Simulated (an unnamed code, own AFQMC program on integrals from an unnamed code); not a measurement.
# H2O2 (singlet): AFQMC on the coupled-cluster ladder at distance O1–O2 = 1.437 Å, cc-pVDZ, part 2 of 2

unnamed code, Gaussian basis, and an in-house AFQMC program on its integrals; all values are calculated; cc-pVDZ, frozen cores. The steps go on from the part before.

**10. Phaseless AFQMC, CISD trial on RHF**

It reads the integrals that the CCSD(T) run on this determinant wrote.

Run with:

```bash
> afqmc ham --method phaseless --trial cisd --walkers 60 --populations 1 --least-time 40 --time-step 0.005 --steps-per-block 50 --equilibration-blocks 28 --max-blocks 300 --target-error 0.00045 --factor-cut 1e-05 --seed 5903 --release-times 0.24,0.51,0.99,1.62,2.4 --release-step 0.03 --release-every 4 --taylor-order 6
```

Log:

```text
orbitals 36  electrons 7 7  factors 272 of 351
reference energy -150.78407394 Eh
CCSD correlation -0.39895529 Eh in 10 cycles, weight of the determinant in the CISD state 0.8954
energy of the start -151.183029 Eh
 block  time / (1/Eh)  mean weight  energy / Eh
     1     0.250  0.9995  -151.176731
     2     0.500  0.9961  -151.180975
     3     0.750  1.0016  -151.187962
     4     1.000  1.0002  -151.187850
     5     1.250  1.0003  -151.194461
     6     1.500  1.0004  -151.186044
     7     1.750  1.0019  -151.185561
     8     2.000  1.0013  -151.184032
     9     2.250  1.0022  -151.185728
    10     2.500  1.0011  -151.190855
    17     4.250  1.0018  -151.190161
    25     6.250  1.0034  -151.190075
    33     8.250  0.9979  -151.188004
    41    10.250  1.0003  -151.195707
    49    12.250  1.0016  -151.201139
    57    14.250  1.0007  -151.190998
    65    16.250  0.9974  -151.189721
    73    18.250  0.9974  -151.183569
    81    20.250  0.9994  -151.189185
    89    22.250  1.0019  -151.194963
    97    24.250  1.0019  -151.189707
   105    26.250  1.0016  -151.183937
   113    28.250  0.9992  -151.199082
   121    30.250  0.9995  -151.186052
   129    32.250  0.9998  -151.193375
   137    34.250  1.0027  -151.208212
   145    36.250  1.0022  -151.190111
   153    38.250  0.9966  -151.218086
   161    40.250  1.0031  -151.186873
   169    42.250  1.0067  -151.193575
   177    44.250  1.0025  -151.191032
   185    46.250  0.9982  -151.192715
   193    48.250  0.9987  -151.186581
   201    50.250  1.0029  -151.183281
   209    52.250  0.9989  -151.227324
   217    54.250  0.9995  -151.198027
   225    56.250  1.0006  -151.192727
   233    58.250  1.0025  -151.199385
   241    60.250  0.9987  -151.189754
   249    62.250  1.0014  -151.182007
   257    64.250  1.0040  -151.193636
   265    66.250  1.0019  -151.204616
   273    68.250  1.0003  -151.186871
   281    70.250  1.0039  -151.200734
   289    72.250  1.0013  -151.188695
   297    74.250  1.0003  -151.197188
   305    76.250  0.9996  -151.189842
   313    78.250  1.0001  -151.193502
   321    80.250  1.0018  -151.185703
blocks merged  error / Eh  count
     1  0.000479  300
     2  0.000569  150
     4  0.000542  75
     8  0.000535  37
    16  0.000459  18
    32  0.000442  9
released: time / (1/Eh)  energy / Eh  error  mean overlap
  0.24  -151.193515  0.000645  0.9962
  0.51  -151.193603  0.000623  0.9987
  0.99  -151.193572  0.000729  1.0077
  1.62  -151.193834  0.000814  1.0080
  2.40  -151.193930  0.001175  1.0102
energy -151.194069 +/- 0.000535 Eh
```

Energy -4114.2002 ± 0.0146 eV. Caveats: constraint bias not in the error.

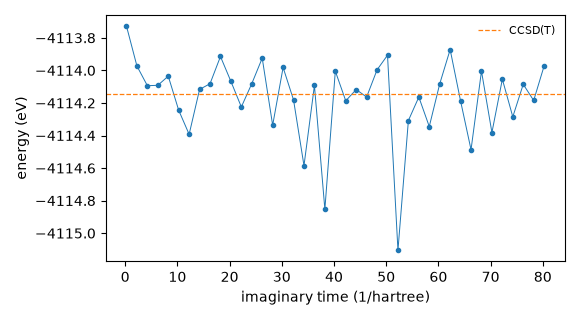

Block energies along the walk.

**11. Phaseless AFQMC, single-determinant trial on RHF**

It reads the integrals that the CCSD(T) run on this determinant wrote.

Run with:

```bash
> afqmc ham --method phaseless --trial hf --walkers 120 --populations 1 --least-time 40 --time-step 0.005 --steps-per-block 20 --equilibration-blocks 112 --max-blocks 600 --target-error 0.00135 --factor-cut 1e-05 --seed 3482 --taylor-order 6
```

Log:

```text
orbitals 36  electrons 7 7  factors 272 of 351
reference energy -150.78407394 Eh
CCSD correlation -0.39895529 Eh in 10 cycles, weight of the determinant in the CISD state 0.8954
energy of the start -150.784074 Eh
 block  time / (1/Eh)  mean weight  energy / Eh
     1     0.100  1.0001  -150.923598
     2     0.200  1.0049  -151.005797
     3     0.300  1.0035  -151.066288
     4     0.400  1.0033  -151.068802
     5     0.500  1.0032  -151.081569
     6     0.600  1.0032  -151.099886
     7     0.700  1.0016  -151.101308
     8     0.800  1.0009  -151.104047
     9     0.900  1.0011  -151.140096
    10     1.000  0.9992  -151.157813
    18     1.800  1.0003  -151.148622
    35     3.500  0.9982  -151.214321
    52     5.200  0.9999  -151.170299
    69     6.900  1.0028  -151.186368
    86     8.600  1.0008  -151.178002
   103    10.300  0.9996  -151.252069
   120    12.000  0.9971  -151.166386
   137    13.700  1.0023  -151.288184
   154    15.400  1.0003  -151.228631
   171    17.100  1.0003  -151.181554
   188    18.800  0.9997  -151.201535
   205    20.500  0.9979  -151.150060
   222    22.200  0.9979  -151.243732
   239    23.900  1.0004  -151.178636
   256    25.600  1.0000  -151.207188
   273    27.300  0.9986  -151.198264
   290    29.000  1.0023  -151.180105
   307    30.700  0.9996  -151.157841
   324    32.400  1.0005  -151.251937
   341    34.100  1.0010  -151.216143
   358    35.800  0.9963  -151.204337
   375    37.500  1.0032  -151.213068
   392    39.200  1.0007  -151.169539
   409    40.900  1.0003  -151.201071
   426    42.600  1.0009  -151.173608
   443    44.300  0.9995  -151.134207
   460    46.000  0.9995  -151.174866
   477    47.700  1.0013  -151.226913
   494    49.400  1.0001  -151.214945
   511    51.100  0.9955  -151.196020
   528    52.800  0.9980  -151.146124
   545    54.500  1.0008  -151.181719
   562    56.200  0.9978  -151.177170
   579    57.900  0.9993  -151.167471
   596    59.600  0.9989  -151.197706
   613    61.300  1.0018  -151.204784
   630    63.000  0.9981  -151.259523
   647    64.700  1.0028  -151.262317
   664    66.400  0.9972  -151.215453
   681    68.100  1.0006  -151.215325
   698    69.800  1.0037  -151.186104
blocks merged  error / Eh  count
     1  0.001338  600
     2  0.001724  300
     4  0.002141  150
     8  0.002712  75
    16  0.003149  37
    32  0.004176  18
    64  0.004502  9
energy -151.198122 +/- 0.004176 Eh
```

Energy -4114.3105 ± 0.1136 eV. The run doesn't count as converged. Caveats: constraint bias not in the error; error not settled; error above the target.

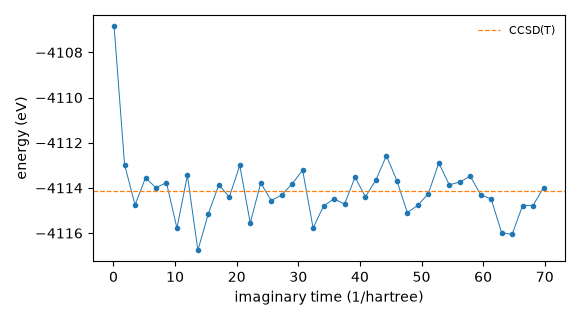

Block energies along the walk.

**12. Free-projection AFQMC, CISD trial on RHF**

It reads the integrals that the CCSD(T) run on this determinant wrote.

Run with:

```bash
> afqmc ham --method free --trial cisd --walkers 60 --time-step 0.03 --max-blocks 80 --target-error 0.00045 --factor-cut 1e-05 --seed 7286 --times 0,0.21,0.42,0.81,1.2,1.8,2.4,3 --taylor-order 8
```

Log:

```text
orbitals 36  electrons 7 7  factors 272 of 351
reference energy -150.78407394 Eh
CCSD correlation -0.39895529 Eh in 10 cycles, weight of the determinant in the CISD state 0.8954
repeat  energy at the last time / Eh  error
    10  -151.197682  0.006482
    20  -151.193955  0.002885
    30  -151.193569  0.002077
    40  -151.194060  0.001691
    50  -151.194731  0.001490
    60  -151.194849  0.001361
    70  -151.194656  0.001295
    80  -151.194484  0.001203
time / (1/Eh)  energy / Eh  error  mean overlap
  0.00  -151.182641  0.000679  1.1148
  0.21  -151.189332  0.000543  1.1103
  0.42  -151.190783  0.000500  1.1228
  0.81  -151.193562  0.000547  1.1120
  1.20  -151.193681  0.000558  1.1056
  1.80  -151.194736  0.000666  1.0706
  2.40  -151.193942  0.000950  1.0933
  3.00  -151.194484  0.001203  1.0672
energy -151.194484 +/- 0.001203 Eh
```

Energy -4114.2115 ± 0.0327 eV. Caveats: remainder of the start not in the error; error above the target.

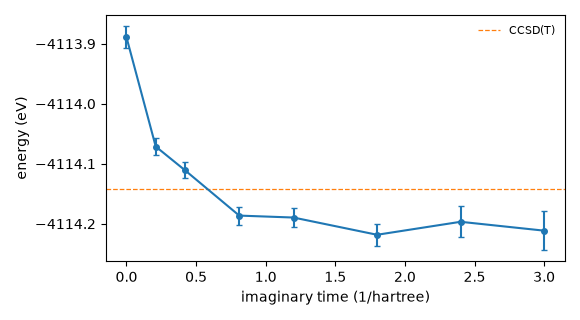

Energy against projection time, with error bars.

**13. Free-projection AFQMC, first-order trial on RHF (settings varied)**

It reads the integrals that the CCSD(T) run on this determinant wrote.

Run with:

```bash
> afqmc ham --method free --trial mp1 --walkers 200 --time-step 0.02 --max-blocks 120 --target-error 0.0009 --factor-cut 1e-05 --seed 2991 --times 0.0,0.2,0.4,0.8,1.2 --taylor-order 10
```

Log:

```text
orbitals 36  electrons 7 7  factors 272 of 351
reference energy -150.78407394 Eh
CCSD correlation -0.39895529 Eh in 10 cycles, weight of the determinant in the CISD state 0.8954
repeat  energy at the last time / Eh  error
    10  -151.191819  0.001362
    20  -151.192404  0.000774
    30  -151.192870  0.000569
time / (1/Eh)  energy / Eh  error  mean overlap
  0.00  -151.182657  0.000393  1.1086
  0.20  -151.189123  0.000387  1.1100
  0.40  -151.191699  0.000386  1.1177
  0.80  -151.192927  0.000561  1.1235
  1.20  -151.192778  0.000559  1.1287
energy -151.192778 +/- 0.000559 Eh
```

Energy -4114.1651 ± 0.0152 eV. Caveats: remainder of the start not in the error.

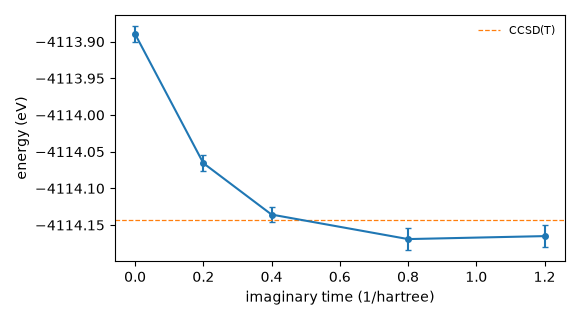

Energy against projection time, with error bars.

**14. UHF**

The input, in.yaml:

```yaml
crystal:
  periodic: [false, false, false]
  atoms:
    - {symbol: O, position_ang: [0.000000, -0.140858, 0.704556]}
    - {symbol: O, position_ang: [0.000000, 0.140858, -0.704556]}
    - {symbol: H, position_ang: [0.000000, 0.760781, 1.043581]}
    - {symbol: H, position_ang: [0.000000, -0.760781, -1.043581]}
basis:
  gaussian: {orbitals: cc-pVDZ}
magnetization: {spin_polarized: true, initial_magnetization: 0}
hamiltonian: {xc: hf}
output: {orbitals: {seedname: orbitals}}
```

Run with:

```bash
> dft run in.yaml --threads 1 --pin off --events-out ev --progress --plain --max-ram 1382MiB
```

Log:

```text
Functional definition: HF
  name "HF"
  cite "Fock, Z. Phys. 61, 126 (1930) doi:10.1007/BF01340294"
  parent pbe
  exchange = exact_x
  correlation = 0
351 factors; integrals over basis functions are off by at most 1.4e-3 eV
mean field evaluation 1: about -4102.1695 eV, gradient 1.5e1 eV
mean field evaluation 2: about -4102.2253 eV, gradient 1.5e1 eV
mean field evaluation 4: about -4103.0358 eV, gradient 1.2e0 eV
mean field evaluation 8: about -4103.0437 eV, gradient 1.8e-3 eV
mean field -4103.04367573 eV, -150.7840739404 hartree, gradient 3.0e-5 eV, S^2 0.000000; 0 other end points of the search recorded, 0 dependent functions left out
reference -4103.04367573 eV, -150.7840739404 hartree; 9, 9 occupied and 29, 29 virtual orbitals, 351 factors
Total energy: -4103.04367573 eV, -150.7840739404 hartree
```

Wall time 0.15 s (1 thread of AMD EPYC 7R13 (Zen 3), shared host).

From the report: ⟨S²⟩ of the determinant 0.000 (pure singlet: 0.00).

**15. AFQMC on the ladder**

On the RHF determinant, counted from CCSDT(Q) (a yardstick, not exact):

| level | energy (eV) | from CCSDT(Q) (kJ/mol) | statistical error (kJ/mol) |
| --- | --- | --- | --- |
| HF | -4103.0437 | +1075.3 |  |
| MP2 | -4113.5157 | +64.9 |  |
| CCSD | -4113.8998 | +27.8 |  |
| CCSD(T) | -4114.1429 | +4.4 |  |
| CCSDT(Q) | -4114.1881 | 0.0 |  |
| Phaseless AFQMC, CISD trial, step 0.005, 60 walkers | -4114.2002 | -1.2 | 1.4 |
| Free-projection AFQMC, CISD trial, step 0.03, 60 walkers | -4114.2115 | -2.3 | 3.2 |
| Free-projection AFQMC, first-order trial, step 0.02, 200 walkers | -4114.1651 | +2.2 | 1.5 |

The functionals' totals stand on their own zeros and serve differences with other points: PBE -4119.631 eV; r2SCAN -4121.862 eV; PBE0 -4119.543 eV; B3LYP -4123.862 eV; wB97M-V -4122.549 eV; B2PLYP -4120.343 eV.

**16. Results**

This closing draws on all 2 parts.

| quantity | value |
| --- | --- |
| CCSD(T) on RHF from CCSDT(Q) | +4.4 kJ/mol |
| Phaseless AFQMC, CISD trial on RHF from CCSDT(Q) | -1.2 ± 1.4 kJ/mol |
| Free-projection AFQMC, CISD trial on RHF from CCSDT(Q) | -2.3 ± 3.2 kJ/mol |

**Reading.** On RHF the phaseless walk with the CISD trial lies -1.2 kJ/mol from CCSDT(Q), within three error bars. Free projection has no constraint; at the last time it gives -2.3 ± 3.2 kJ/mol. Error bars are statistical and leave out the constraint, the time step and what remains of the start.
